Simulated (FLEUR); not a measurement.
# GdTe: exchange couplings by hand from total energies

Can a spin model with one coupling foretell the energy of a further order of GdTe?

Main program and level: FLEUR MaX-R8.1; PBEsol with U = 6.7 eV, J = 0.7 eV on Gd f; all-electron FLAPW, Dirac cores, scalar-relativistic bands.

**1. The structure**

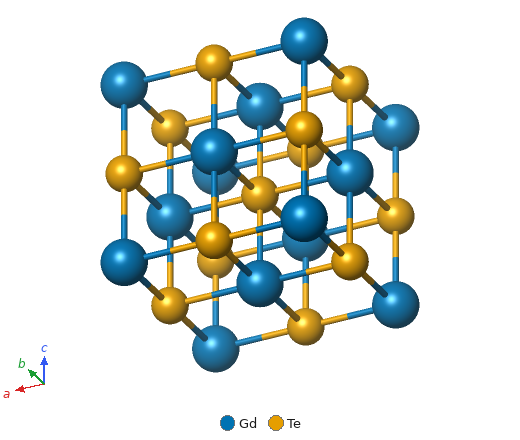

Start, viewed from a free direction; gadolinium blue, tellurium orange. This picture shows the conventional cell, with its axes. Some periodic images of atoms are drawn too.

Coordinates:

```xyz
2
Lattice="0.0000 3.1129 3.1129 3.1129 0.0000 3.1129 3.1129 3.1129 0.0000" Properties=species:S:1:pos:R:3 pbc="T T T"
Gd    0.0000    0.0000    0.0000
Te    3.1129    3.1129    3.1129
```

The cell comes from a database of computed structures and need not be the stable phase.

**2. The parallel order**

All energies count from this run. The U counters the self-interaction that shrinks the moments of a localised shell.

The file n_mmp_mat seeds the f occupations with whole cubic orbitals by Hund's first rule, so that the U acts from the first pass. inpgen writes inp.xml from crystal.txt; cutoffs, mixing, functional, smearing and local orbitals are then set in the file. The k list default-1 (kpts.xml, not shown) is a Γ-centred 6×6×6 mesh; where the ranks do not divide the number of points, some are split in two of half the weight.

inp.xml reads:

```
<?xml version="1.0" encoding="UTF-8" standalone="no"?>
<fleurInput fleurInputVersion="0.39">
   <comment>
      GdTe
   </comment>
   <calculationSetup>
      <cutoffs Kmax="3.6" Gmax="10.8" GmaxXC="10.8" numbands="0"/>
      <scfLoop itmax="130" minDistance="0.0001" maxIterBroyd="15" imix="Anderson" alpha="0.05" precondParam="0.0" spinf="2.0" sdNocoIR="T"/>
      <coreElectrons ctail="T" frcor="F" kcrel="0" coretail_lmax="0"/>
      <xcFunctional name="PBEs" relativisticCorrections="F"/>
      <magnetism jspins="2"/>
      <soc l_soc="F" theta="0.0" phi="0.0" spav="F"/>
      <expertModes spex="0" secvar="F"/>
      <geometryOptimization l_f="F" forcealpha="1.0" forcemix="BFGS" epsdisp="0.00001" epsforce="0.00001"/>
      <ldaU l_linMix="F" mixParam="0.05" spinf="1.0"/>
   </calculationSetup>
   <cell>
      <bzIntegration valenceElectrons="34.0" mode="hist" fermiSmearingEnergy="0.00293995">
         <kPointListSelection listName="default-1"/>
         <xi:include xmlns:xi="http://www.w3.org/2001/XInclude" href="kpts.xml"> </xi:include>
      </bzIntegration>
      <xi:include xmlns:xi="http://www.w3.org/2001/XInclude" href="sym.xml"> </xi:include>
      <bulkLattice scale="1.0">
         <bravaisMatrix>
            <row-1>    0.0000000000000000     5.8825827481224611     5.8825827481224611</row-1>
            <row-2>    5.8825827481224611     0.0000000000000000     5.8825827481224611</row-2>
            <row-3>    5.8825827481224611     5.8825827481224611     0.0000000000000000</row-3>
         </bravaisMatrix>
      </bulkLattice>
   </cell>
   <atomSpecies>
      <species name="Gadolinium7.000" element="Gd" atomicNumber="64">
         <mtSphere radius="2.8" gridPoints="925" logIncrement="0.014"/>
         <atomicCutoffs lmax="10" lnonsphr="8"/>
         <electronConfig flipSpins="F">
            <coreConfig>(1s1/2) (2s1/2) (2p1/2) (2p3/2) (3s1/2) (3p1/2) (3p3/2) (4s1/2) (3d3/2) (3d5/2) (4p1/2) (4p3/2) (4d3/2) (4d5/2)</coreConfig>
            <valenceConfig>(5s1/2) (5p1/2) (5p3/2) (6s1/2) (4f5/2) (4f7/2) (5d3/2) (5d5/2)</valenceConfig>
            <stateOccupation state="(4f5/2)" spinUp="2.5" spinDown="0.5"/>
            <stateOccupation state="(4f7/2)" spinUp="4.0" spinDown="0.0"/>
            <stateOccupation state="(5d3/2)" spinUp="0.4" spinDown="0.0"/>
            <stateOccupation state="(5d5/2)" spinUp="0.6" spinDown="0.0"/>
         </electronConfig>
         <energyParameters s="6" p="6" d="5" f="4"/>
         <ldaU l="3" U="6.7" J="0.7" l_amf="F"/>
         <lo type="SCLO" l="0" n="5" eDeriv="0"/>
         <lo type="SCLO" l="1" n="5" eDeriv="0"/>
      </species>
      <species name="Tellurium (Te)" element="Te" atomicNumber="52">
         <mtSphere radius="2.8" gridPoints="925" logIncrement="0.014"/>
         <atomicCutoffs lmax="10" lnonsphr="8"/>
         <electronConfig flipSpins="F">
            <coreConfig>(1s1/2) (2s1/2) (2p1/2) (2p3/2) (3s1/2) (3p1/2) (3p3/2) (4s1/2) (3d3/2) (3d5/2) (4p1/2) (4p3/2)</coreConfig>
            <valenceConfig>(5s1/2) (4d3/2) (4d5/2) (5p1/2) (5p3/2)</valenceConfig>
            <stateOccupation state="(5p1/2)" spinUp="0.666667" spinDown="0.666667"/>
            <stateOccupation state="(5p3/2)" spinUp="1.333333" spinDown="1.333333"/>
         </electronConfig>
         <energyParameters s="5" p="5" d="5" f="4"/>
         <lo type="SCLO" l="2" n="4" eDeriv="0"/>
      </species>
   </atomSpecies>
   <atomGroups>
      <atomGroup species="Gadolinium7.000">
         <relPos label="                   1">.0000000000 .0000000000 .0000000000</relPos>
         <force calculate="T" relaxXYZ="TTT"/>
      </atomGroup>
      <atomGroup species="Tellurium (Te)">
         <relPos label="                   2">1.000/2.000 1.000/2.000 1.000/2.000</relPos>
         <force calculate="T" relaxXYZ="TTT"/>
      </atomGroup>
   </atomGroups>
   <output dos="F" band="F" slice="F">
      <bandDOS minEnergy="-.5*Htr" maxEnergy="0.5*Htr" sigma="0.015" storeEVData="T"/>
      <plotting iplot="0" polar="F">
         <plot TwoD="T" vec1="  1.0  0.0  0.0" vec2="  0.0  1.0  0.0" vec3="  0.0  0.0  1.0" zero="  0.0  0.0  0.0" file="plot"/>
      </plotting>
      <moessbauerParams electricFieldGradient="F" isomerShift="F" coreHyperfine="F" valenceHyperfine="F"/>
   </output>
</fleurInput>
```

crystal.txt reads:

```
GdTe
&input film=F cartesian=F /
0.00000000000  3.11292873160  3.11292873160
3.11292873160  0.00000000000  3.11292873160
3.11292873160  3.11292873160  0.00000000000
1.8897261246
1.0 1.0 1.0

2
64 0.00000000000  0.00000000000  0.00000000000 : 7.000
52 0.50000000000  0.50000000000  0.50000000000

&kpt div1=6 div2=6 div3=6 gamma=T /
```

Command:

```sh
> OMP_NUM_THREADS=1 inpgen -f crystal.txt > inpgen.log  # inp.xml is then edited as shown
> OMP_NUM_THREADS=1 mpirun -n 4 fleur_MPI > fleur.log
```

Output:

```text
Welcome to FLEUR        (www.flapw.de)
      MaX-Release 8.1          (www.max-centre.eu)

 ========== k-point set info ==========
 Selected k-point list: default-1
 k-point list type: mesh
 6 x 6 x 6
 Number of k points: 16

 [... set-up left out ...]
 Iteration:     1   Distance:      20.27238428 me/bohr^3
 Iteration:     2   Distance:      19.35284949 me/bohr^3
 Iteration:     3   Distance:       2.99563453 me/bohr^3
 Iteration:     4   Distance:       0.98508594 me/bohr^3
 Iteration:     5   Distance:       0.55260383 me/bohr^3
[...]
[... left out ...]
            <freeEnergy value="-18070.8401405659"/>
            <extrapolationTo0K value="-18070.8397129102"/>
         </totalEnergy>
         [... left out ...]
         <ldaUDensityMatrixConvergence>
            <distance spin="1" distance="0.000000"/>
            <distance spin="2" distance="0.000002"/>
         </ldaUDensityMatrixConvergence>
         <densityConvergence units="me/bohr^3">
            <chargeDensity spin="1" distance="0.0000505455"/>
            <chargeDensity spin="2" distance="0.0000611839"/>
            <overallChargeDensity distance="0.0000836303"/>
            <spinDensity distance="0.0000748505"/>
         </densityConvergence>
      </iteration>
```

The job ended after 9.5 s (4 MPI ranks of Intel Xeon 6975P-C (Granite Rapids), shared host; peak memory 0.28 GiB).

Spin moment in the muffin-tin sphere by atom:

```csv
atom,spin moment in the muffin-tin sphere (μB)
Gd1,7.16
Te2,-0.04
```

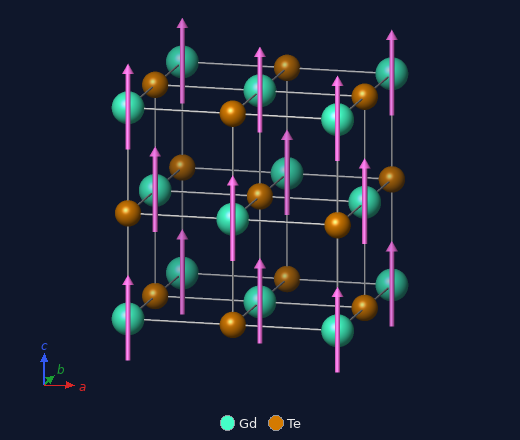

Spin moment in the muffin-tin sphere as arrows, the longest 7.16 μB. Up and down stand for the sign. Arrows give size and sign along the axis of quantisation, drawn up and down the page. Some periodic images of atoms are drawn too.

This step gave:

```yaml
free_energy: -491732.6109 eV
program_s_band_gap_on_this_mesh_in_a_metal_only_a_level_spacing: 0.01892 eV
magnetization: 7.265 μB
final_state: ferromagnetic
```

After 14 cycles the largest moment stands at 7.16 μB.

**3. The orders used for the fit**

The other orders were run with the same settings, on meshes that hold the same points. Free energies are divided by the number of Gd atoms; q is in fractions of the reciprocal vectors of the first run's cell.

```csv
order,atoms,mesh,free energy (eV),eV per Gd,largest moment (μB)
F +,2,6×6×6,-491732.6109,-491732.6109,7.16
"AF q=(0,0,1/2) +-",4,6×6×3,-983465.2721,-491732.6360,7.23
```

**4. Counting neighbours**

With E = −Σ J e_i·e_j over ordered pairs of unit vectors, turning a neighbour from parallel to opposed costs 2J a Gd atom. So an order lies 2 Σ n J over the parallel one, n being the opposed neighbours in each shell.

```csv
shell,distance (Å),neighbours,"opposed in AF q=(0,0,1/2) +-","opposed in AF q=(0,1/2,1/2) +-"
J1,4.40,12,6,8
J2,6.23,6,6,0
```

Only J1 is kept.

**5. Solving**

```
2 × 6 × J1 = -25.2 meV    (AF q=(0,0,1/2) +-)
J1 = -2.10 meV
```

**6. The test**

The couplings now give the orders that were left out:

```
2 × 8 × (-2.10) = -33.6 meV    (AF q=(0,1/2,1/2) +-)
```

The runs themselves:

```csv
order,atoms,mesh,free energy (eV),eV per Gd,largest moment (μB),over the parallel order (meV),foretold (meV)
"AF q=(0,1/2,1/2) +-",4,6×3×6,-983465.2219,-491732.6109,7.15,-0.1,-33.6
```

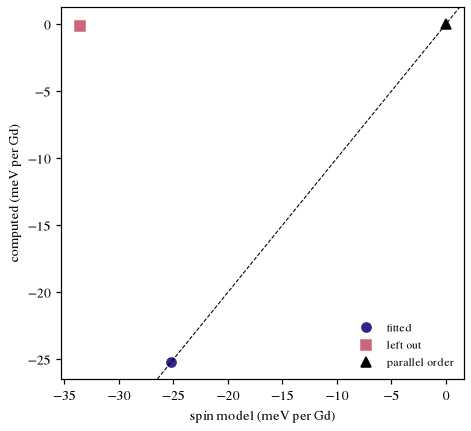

Computed energies of the orders against the model; the dashed line marks agreement.

**7. One more shell**

One try is to add the next shell, though changing moments can also cause the miss. Both differences then fix both couplings, and no order is left for a test.

```
2 × 6 × J1 + 2 × 6 × J2 = -25.2 meV    (AF q=(0,0,1/2) +-)
2 × 8 × J1 = -0.1 meV    (AF q=(0,1/2,1/2) +-)
J1 = -0.01 meV
J2 = -2.09 meV
```

**8. Mean-field temperature**

```
gain of AF q=(0,0,1/2) +- over disorder = (12 − 2 × 6) × (-0.01) + (6 − 2 × 6) × (-2.09) = 12.5 meV
T = 2 × 12.5 / (3 × 0.08617) = 97 K
```

**9. Outcome**

```json
{
 "effective coupling of the reversed pairs, counted on J1 (Gd–Gd at 4.40 Å)": "-2.1 meV",
 "largest miss on the orders left out": "34 meV",
 "J1 with two shells": "-0.01 meV",
 "J2 with two shells": "-2.09 meV",
 "mean-field ordering temperature": "97 K"
}
```

**Reading.** The model misses the order left out by 34 meV, 133 % of the largest distance from the parallel order, so it fails: these couplings alone don't describe the crystal. With the next shell added the couplings are J1 = -0.01 and J2 = -2.09 meV, untested. The largest moments of the orders differ by 1.1 % of the greatest. One difference fixes one number: it sums all reversed shells and need not be the coupling of the nearest one, even in sign. Mean field overstates the temperature of the model, and classical spins understate it for small quantum spins, by up to the factor (S+1)/S. The f shell is half filled, so the spin-only picture is fair.

[Logs and program files are shortened in this print: banners, set-up blocks, solver, clock and traceback lines can be left out without a mark of their own.]

[Logs are printed without paths, hosts, clocks, repeated set-up lines and the standing remarks that a program may print on its own settings, such as how far it seeks lower states.]

[Hosts, paths, dates, database ids (printed as entryN), source tags and the programs' standing remarks are cut or masked in the printed files.]

[Where a cell is said to come from a database of computed structures, the database is the Materials Project.]
